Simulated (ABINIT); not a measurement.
## AlAs (F-43m): least direct gap against volume

The cell of AlAs (F-43m) is scaled evenly and the response computed anew at each volume, on one mesh.

Cell: a, b, c = 4.003, 4.003, 4.003 Å (primitive vectors), 2 atoms.

Method: ABINIT 10.8.3, LDA, independent particles, k-mesh 10×10×10, Lorentzian half width 0.04 eV.

Launch of the response step: `optic optic.abi`. The series took 4.3 min in all, its band step included, on 4 threads of Intel(R) Xeon(R) Processor @ 2.70GHz, with other jobs on the host.

```
V/V₀  V (Å³, primitive cell)  least direct gap (eV)
0.94                   42.63                      ?
0.97                   43.99                  2.077
1.00                   45.35                  1.837
1.03                   46.71                  1.608
1.06                   48.07                  1.391
```

For small changes the quantity should be close to linear in ln V.

Working, on the rows shown:

| x = ln(V/V₀) | y = least direct gap |
| --- | --- |
| -0.0304592 | 2.077 |
| 0 | 1.837 |
| 0.0295588 | 1.608 |
| 0.0582689 | 1.391 |

Means: x̄ = 0.014342, ȳ = 1.7283. Σ(x − x̄)(y − ȳ) = -0.03383, Σ(x − x̄)² = 0.004374. Slope = -0.03383 / 0.004374 = -7.734; intercept = ȳ − slope · x̄ = 1.8392. The line misses the rows shown by at most 0.0026 eV.

Problem. What does the fit predict for the withheld row, and how well does it do?

Solution. At x = -0.061875 the line gives y = 2.3177 eV. The run gave 2.330 eV, so the extrapolation is off by 0.012 eV, 1.3 % of the range in the table.

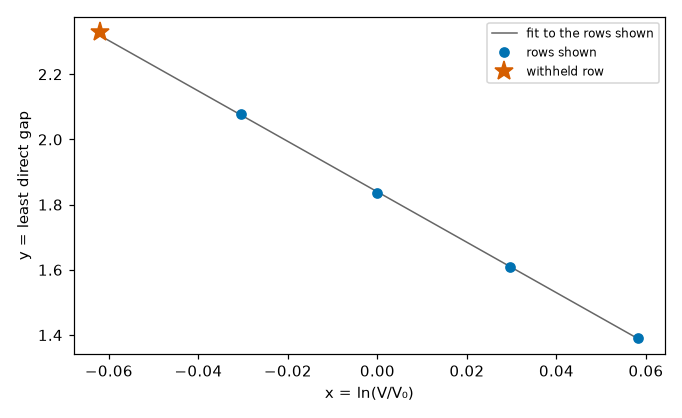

Between the rows on either side of x = 0 the slope is (1.608 − 2.077) / (0.029559 − (-0.030459)) = -7.814. That is a volume deformation potential of -7.8 eV: the least direct gap on this mesh widens by 78 meV for each per cent of compression. LDA gaps are as a rule too small. Spin-orbit coupling is left out.

[Logs are printed without paths, hosts, clocks, repeated set-up lines and the standing remarks that a program may print on its own settings, such as how far it seeks lower states.]
